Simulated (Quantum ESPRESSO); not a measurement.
# Zr L₃ ELNES/XANES of ZrCl (P-3m1) from DFT, part 3 of 3

Aim: the near-edge shape at the Zr L₃ edge of ZrCl (P-3m1), and what the core hole does to it.

Quantum ESPRESSO 7.5; X-ray absorption near-edge structure, plane-wave PAW PBEsol, one-electron final states by a Lanczos continued fraction.

So far. Step 3 (Spectrum without a core hole, Zr atom 1): Main maxima below 30 eV (height): 3.6 eV (2.91) and 10.6 eV (0.78). At an L edge the dipole rule selects empty d (and weakly s) states on the absorber, and the strong line at the onset measures the empty part of its d band. Step 7 (Spectrum with XCH, Zr atom 1): Main maxima below 30 eV (height): 2.3 eV (2.92), 10.4 eV (0.71) and 19.1 eV (0.57). 

## (9) Supercell with HCH, Zr atom 1

Level of this step: plane-wave PAW DFT, PBEsol, scalar-relativistic, self-consistent field (Quantum ESPRESSO).

The holes are 5.8 Å apart. Half a hole is Slater's transition state, a compromise that weakens the attraction.

Changed against the first core-hole run: core hole from full to half.

scf.in reads:

```
&control
   calculation='scf', prefix='x', pseudo_dir='../pp', outdir='tmp', tprnfor=.true.
/
&system
   ibrav=0, nat=12, ntyp=3, nbnd=70
   ecutwfc=46, ecutrho=350
   occupations='smearing', smearing='mv', degauss=0.015
   tot_charge=0.5
/
&electrons
   conv_thr=1.2e-07, electron_maxstep=120
   mixing_beta=0.5
/
ATOMIC_SPECIES
Zr0 1.0 Zr.pbesol-spn-kjpaw-2phch.UPF
Zr 1.0 Zr.pbesol-spn-kjpaw.UPF
Cl 1.0 Cl.pbesol-nl-kjpaw.UPF
CELL_PARAMETERS angstrom
  5.02081657 2.89876980 0.00000000
  0.00000000 -5.79753960 0.00000000
  0.00000000 0.00000000 -9.56814730
ATOMIC_POSITIONS crystal
Zr0  0.00000000 0.66666667 0.63112519
Zr   0.33333333 0.33333333 0.63112519
Zr   0.66666667 0.00000000 0.63112519
Zr   0.33333333 0.00000000 0.36887481
Zr   0.66666667 0.66666667 0.36887481
Zr   0.00000000 0.33333333 0.36887481
Cl   0.00000000 0.66666667 0.18094830
Cl   0.33333333 0.33333333 0.18094830
Cl   0.66666667 0.00000000 0.18094830
Cl   0.33333333 0.00000000 0.81905170
Cl   0.66666667 0.66666667 0.81905170
Cl   0.00000000 0.33333333 0.81905170
K_POINTS automatic
5 5 3 0 0 0
```

Command:

```sh
$ OMP_NUM_THREADS=1 mpirun --oversubscribe --bind-to none -np 4 pw.x -nk 4 -in scf.in > scf.out
```

Log:

```text
     [... banner and references ...]
[banner, memory and clock lines left out]
using ibrav=0 with symmetry is DISCOURAGED, use correct ibrav instead

     G-vector sticks info

     bravais-lattice index     =            0
     lattice parameter (alat)  =      10.9558  a.u.
     unit-cell volume          =    1879.5009 (a.u.)^3
     number of atoms/cell      =           12
     number of atomic types    =            3
     number of electrons       =       114.00
     number of Kohn-Sham states=           70
     kinetic-energy cutoff     =      46.0000  Ry
     charge density cutoff     =     350.0000  Ry
     scf convergence threshold =      1.2E-07
     mixing beta               =       0.5000
     number of iterations used =            8  plain     mixing
     Exchange-correlation= SLA  PW   PSX  PSC
                           (   1   4  10   8   0   0   0)

     celldm(1)=  10.955762  celldm(2)=   0.000000  celldm(3)=   0.000000
     celldm(4)=   0.000000  celldm(5)=   0.000000  celldm(6)=   0.000000

     crystal axes: (cart. coord. in units of alat)
               a(1) = (   0.866025   0.500000   0.000000 )
               a(2) = (   0.000000  -1.000000   0.000000 )
               a(3) = (   0.000000   0.000000  -1.650381 )

     reciprocal axes: (cart. coord. in units 2 pi/alat)
               b(1) = (  1.154701  0.000000  0.000000 )
               b(2) = (  0.577350 -1.000000  0.000000 )
               b(3) = (  0.000000  0.000000 -0.605921 )

     PseudoPot. #1 for Zr:     Pseudo is Projector augmented-wave + core cor, Zval = 12.5

     PseudoPot. #2 for Zr:     Pseudo is Projector augmented-wave + core cor, Zval = 12.0

[...]
Davidson diagonalization with overlap
     ethr =  4.35E-10,  avg # of iterations =  2.7

     End of self-consistent calculation

          k = 0.0000 0.0000 0.0000 (  9909 PWs)   bands (ev):

   -41.9146 -39.6552 -39.5875 -39.5711 -39.5711 -39.5661 -19.5322 -19.4813
   -19.4813 -17.9627 -17.8921 -17.8664 -17.8664 -17.7854 -17.7505 -17.7505
   -17.5980 -17.5980 -17.5533 -17.5434 -17.5045 -17.5045 -17.4111 -17.4111
[...]
6.9571   8.0666   8.0666   8.1056   8.6837   8.6837   8.7131   8.7499
    10.0130  10.0754  10.0754  10.3183  10.3183  10.3983  10.3983  10.4842
    10.4842  12.0932  12.0933  12.4709  12.5415  12.5416

     [... bands of 11 further k-points ...]

     the Fermi energy is     9.4142 ev

!    total energy              =   -2292.12977916 Ry
     total all-electron energy =    -48610.992697 Ry
     estimated scf accuracy    <       0.00000006 Ry
     smearing contrib. (-TS)   =      -0.00446043 Ry
     internal energy E=F+TS    =   -2292.12531873 Ry

     The total energy is F=E-TS. E is the sum of the following terms:
     one-electron contribution =    -320.82659521 Ry
     hartree contribution      =     209.23969458 Ry
     xc contribution           =    -147.74389253 Ry
     ewald contribution        =    -512.26226239 Ry
     one-center paw contrib.   =   -1520.53226318 Ry

     convergence has been achieved in  12 iterations

     Forces acting on atoms (cartesian axes, Ry/au):

     atom    1 type  1   force =     0.00000000    0.00000000   -0.00053555
     atom    2 type  2   force =     0.00000000    0.00000000   -0.01701943
     atom    3 type  2   force =     0.00000000    0.00000000   -0.01701943
[...]
atom   11 type  3   force =     0.00389676    0.00224980    0.02174493
     atom   12 type  3   force =     0.00000000   -0.00449959    0.02174493

     Total force =     0.052995     Total SCF correction =     0.001349

     XML data file, charge density, pseudopotentials, collected wavefunctions
```

The job ended after 68 s (4 MPI ranks of Arm Neoverse V2, shared host; peak memory 0.42 GiB; 4.5 min of CPU time).

Energy with the hole: -661386.249 eV, cores included.

## (10) Spectrum with HCH, Zr atom 1

Changed against the first core-hole run: core hole from full to half.

xspectra.in reads:

```
&input_xspectra
   calculation='xanes_dipole', edge='L3'
   prefix='x', outdir='tmp', xiabs=1, xe0=9.4142
   xonly_plot=.false., x_save_file='xanes.sav'
   xniter=3000, xcheck_conv=20, xerror=0.005
   xcoordcrys=.false., xepsilon(1)=1, xepsilon(2)=0, xepsilon(3)=0
/
&plot
   xnepoint=413, xemin=-10, xemax=45, terminator=.true., cut_occ_states=.true.
   xgamma=0.4
/
&pseudos
   filecore='../Zr.wfc'
/
&cut_occ
   cut_desmooth=0.1, cut_stepl=0.05, cut_stepu=0.05, cut_ierror=1e-5
/
5 5 3 0 0 0
```

Command:

```sh
$ OMP_NUM_THREADS=1 mpirun --oversubscribe --bind-to none -np 4 xspectra.x -nk 4 -in xspectra.in > xspectra.out
```

Log:

```text
     [... banner and references ...]
Reading input_file

     calculation: xanes_dipole

     xepsilon  [cartesian coordinates]:   1.000000   0.000000   0.000000

     xonly_plot: FALSE
        => complete calculation: Lanczos + spectrum plot

     filecore (core-wavefunction file): ../Zr.wfc

     main plot parameters:
        cut_occ_states: TRUE
        gamma_mode:  constant
        -> using xgamma [eV]:  0.40
        xemin [eV]: -10.00
        xemax [eV]:  45.00
        xnepoint:  413
        xe0 [eV]:   9.414200 (energy zero read in input file)

[...]
Results of STEP 1 successfully written in x_save_file
     x_save_file name:
     ->  xanes.sav
     x_save_file version:  2

     ... End STEP 1 ...

     ... Begin STEP 2 ...

     The spectrum is calculated using the following parameters:
        xe0 [eV]:    9.4142
        the occupied states are elimintate from the spectrum
        xemin [eV]: -10.00
        xemax [eV]:  45.00
        xnepoint:  413
        constant broadening parameter [eV]:    0.400
        Core level energy [eV]:  -2223.
         (from electron binding energy of neutral atoms in X-ray data booklet)

     Cross-section successfully written in xanes.dat

     ... End STEP 2 ...

                                END JOB XSpectra
```

Wall time 10 min (4 MPI ranks); peak memory 0.27 GiB.

| E (eV) | first run | this run |
| --- | --- | --- |
| -2.0 | 0.28 | 0.24 |
| -1.0 | 0.54 | 0.44 |
| 0.0 | 1.41 | 1.08 |
| 1.0 | 2.37 | 1.86 |
| 2.0 | 2.85 | 2.29 |
| 3.0 | 2.59 | 2.87 |
| 4.0 | 1.64 | 2.16 |
| 5.0 | 0.88 | 1.06 |
| 6.0 | 0.72 | 0.78 |
| 7.0 | 0.64 | 0.68 |
| 8.0 | 0.63 | 0.64 |
| 9.0 | 0.68 | 0.69 |
| 10.0 | 0.70 | 0.71 |
| 11.0 | 0.70 | 0.72 |
| 12.0 | 0.69 | 0.72 |
| 13.0 | 0.61 | 0.65 |
| 14.0 | 0.53 | 0.56 |
| 15.0 | 0.50 | 0.52 |
| 16.0 | 0.51 | 0.51 |
| 17.0 | 0.53 | 0.53 |
| 18.0 | 0.55 | 0.55 |
| 19.0 | 0.57 | 0.57 |
| 20.0 | 0.56 | 0.56 |
| 21.0 | 0.55 | 0.56 |
| 22.0 | 0.55 | 0.55 |
| 23.0 | 0.55 | 0.55 |
| 24.0 | 0.53 | 0.53 |
| 25.0 | 0.51 | 0.51 |
| 26.0 | 0.49 | 0.50 |
| 27.0 | 0.49 | 0.49 |
| 28.0 | 0.49 | 0.49 |
| 29.0 | 0.50 | 0.50 |
| 30.0 | 0.51 | 0.50 |
| 31.0 | 0.51 | 0.51 |
| 32.0 | 0.50 | 0.50 |

Against the first run the r.m.s. difference is 17 %. A shift of +0.4 eV leaves 8 %. The highest intensity below 24 eV goes from 2.3 eV (2.92) to 2.9 eV (2.88).

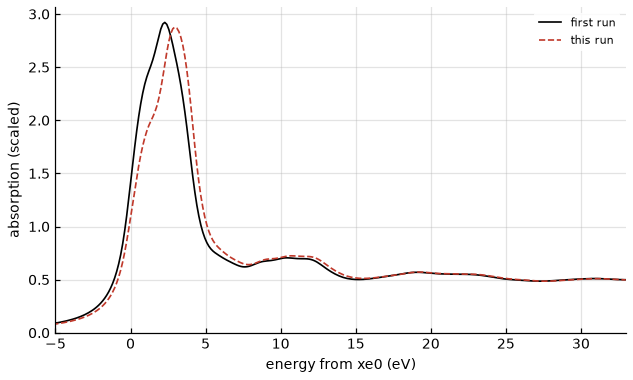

The effect of the change (core hole from full to half).

## (11) What the core hole does

Both curves are counted from their own zero, so only the shift of weight within the empty states shows.

| E (eV) | no hole | XCH |
| --- | --- | --- |
| -2.0 | 0.20 | 0.28 |
| -1.0 | 0.36 | 0.54 |
| 0.0 | 0.84 | 1.41 |
| 1.0 | 1.44 | 2.37 |
| 2.0 | 1.72 | 2.85 |
| 3.0 | 2.57 | 2.59 |
| 4.0 | 2.66 | 1.64 |
| 5.0 | 1.34 | 0.88 |
| 6.0 | 0.92 | 0.72 |
| 7.0 | 0.76 | 0.64 |
| 8.0 | 0.71 | 0.63 |
| 9.0 | 0.74 | 0.68 |
| 10.0 | 0.76 | 0.70 |
| 11.0 | 0.77 | 0.70 |
| 12.0 | 0.76 | 0.69 |
| 13.0 | 0.69 | 0.61 |
| 14.0 | 0.59 | 0.53 |
| 15.0 | 0.55 | 0.50 |
| 16.0 | 0.54 | 0.51 |
| 17.0 | 0.56 | 0.53 |
| 18.0 | 0.57 | 0.55 |
| 19.0 | 0.59 | 0.57 |
| 20.0 | 0.58 | 0.56 |
| 21.0 | 0.58 | 0.55 |
| 22.0 | 0.58 | 0.55 |
| 23.0 | 0.57 | 0.55 |
| 24.0 | 0.55 | 0.53 |
| 25.0 | 0.53 | 0.51 |
| 26.0 | 0.52 | 0.49 |
| 27.0 | 0.51 | 0.49 |
| 28.0 | 0.50 | 0.49 |
| 29.0 | 0.51 | 0.50 |
| 30.0 | 0.52 | 0.51 |
| 31.0 | 0.52 | 0.51 |
| 32.0 | 0.52 | 0.50 |

With each curve scaled to its own mean, the area from −2 to 6 eV with the hole is 12.8 against 11.5, and the centre of weight from −1 to 20 eV moves by -0.7 eV (first and strongest maxima below 20 eV: 3.6 eV (2.91) and 10.6 eV (0.78) without the hole, 2.3 eV (2.92), 10.4 eV (0.71) and 19.1 eV (0.57) with it); the shape changes all the same, by 35 % r.m.s.

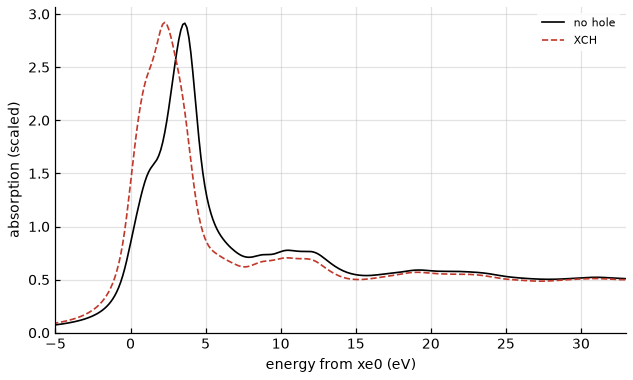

The Zr L₃ edge with and without the core hole, each from its own zero; the highest intensity below 24 eV lies at 2.3 eV with the hole.

## (12) Runs not followed above

These runs aren't followed: redraws of a spectrum that repeat one shown, runs with a planted fault or a state judged unsound, or a program's part that gave no sound spectrum.

| program | step | status | elapsed |
| --- | --- | --- | --- |
| Quantum ESPRESSO | no core hole, redrawn | converged | 15 s |
| Quantum ESPRESSO | spectrum with XCH, redrawn | converged | 7.3 s |

## (13) Summary of results

| Property | Result |
| --- | --- |
| absorber and edge | Zr L₃, atom 1 of the ground-state input (counted from 1) |
| surroundings | 3 Cl at 2.64 Å (pyramidal, site symmetry 3m) |
| highest intensity below 24 eV | 2.3 eV above the zero, height 2.92 |

The Zr L₃ edge of atom 1, with 3 Cl at 2.64 Å (pyramidal, site symmetry 3m), has its highest intensity of the first 24 eV at 2.3 eV above the zero, 2.9 times the mean level of the first 20 eV (Lorentzian half width 0.79 eV up to 4 eV, rising linearly to 1.75 eV at 25 eV (not a setting of the program: the run's 0.4 eV curve was folded afterwards with a further Lorentzian)). With each curve scaled to its own mean, the area from −2 to 6 eV with the hole is 12.8 against 11.5, and the centre of weight from −1 to 20 eV moves by -0.7 eV (first and strongest maxima below 20 eV: 3.6 eV (2.91) and 10.6 eV (0.78) without the hole, 2.3 eV (2.92), 10.4 eV (0.71) and 19.1 eV (0.57) with it); the shape changes all the same, by 35 % r.m.s. Changing the core hole from full to half alters the shape by 17 % r.m.s., a modest effect on the whole. Only the L₃ part is meant: spin–orbit coupling of the core level isn't computed and the L₂ copy isn't added. The unit cell's mesh shows no gap over 0.35 eV. That is right for a metallic compound; for a small-gap or correlated insulator it would be the fault of the functional or of the assumed magnetic order, and the hole would be screened too well. The holes are only 5.8 Å apart, so the shape is probably not converged with cell size; no larger cell was run here. The structure is a computed Materials Project entry and may be a hypothetical form.

[Banner, clock and machine lines of the logs are left out without a mark of their own.]

[Logs are printed without paths, hosts, clocks, repeated set-up lines and the standing remarks that a program may print on its own settings, such as how far it seeks lower states.]

[Hosts, paths, dates, database ids (printed as entryN), source tags and the programs' standing remarks are cut or masked in the printed files.]

[Lists of maxima count a maximum above −3 eV only where it reaches 4 % of the highest in the window and stands out from its surroundings by 2 % of it (1.5 % where it reaches 55 %); shoulders and weaker maxima are passed over, and of the rest the first, up to two pre-edge ones and the few strongest are named.]
